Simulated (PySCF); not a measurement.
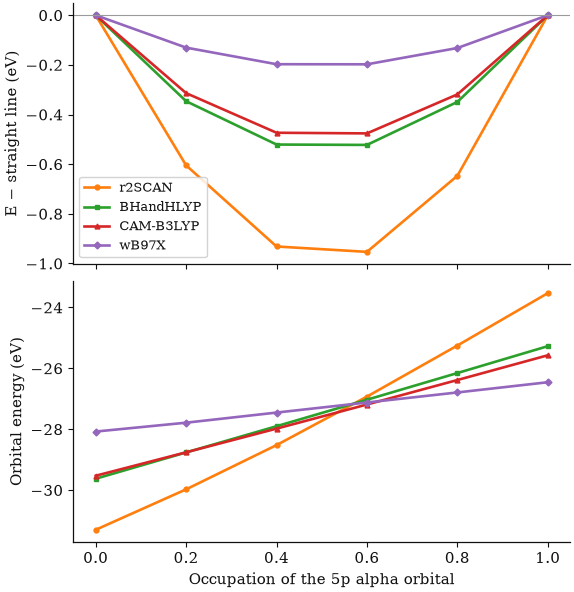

One 5p alpha orbital of Te²⁺ ([Kr] 4d¹⁰ 5s² 5p²) is emptied in steps. The plot gives the energy less the straight line between the integer ends; the lower panel gives the orbital energy. PySCF, jorge-DZP-DKH, spin-free X2C-1e, unrestricted single determinants, no spin-orbit coupling.

What do the curves say about each method?

r2SCAN: convex (delocalisation error), largest departure −0.95 eV, removal energy 27.63 eV, orbital energy from −23.5 eV when full to −31.3 eV when empty; BHandHLYP: convex (delocalisation error), largest departure −0.52 eV, removal energy 27.46 eV, orbital energy from −25.3 eV when full to −29.6 eV when empty; CAM-B3LYP: convex (delocalisation error), largest departure −0.48 eV, removal energy 27.57 eV, orbital energy from −25.6 eV when full to −29.5 eV when empty; wB97X: convex (delocalisation error), largest departure −0.20 eV, removal energy 27.29 eV, orbital energy from −26.5 eV when full to −28.1 eV when empty. The measured removal energy is 27.84 eV. The exact energy is a straight line between whole electron numbers.

Timing: 4 timed runs behind this needed 6 to 11 s of wall time each, on one thread of Arm Neoverse V1. The hosts were shared, so the times are rough.
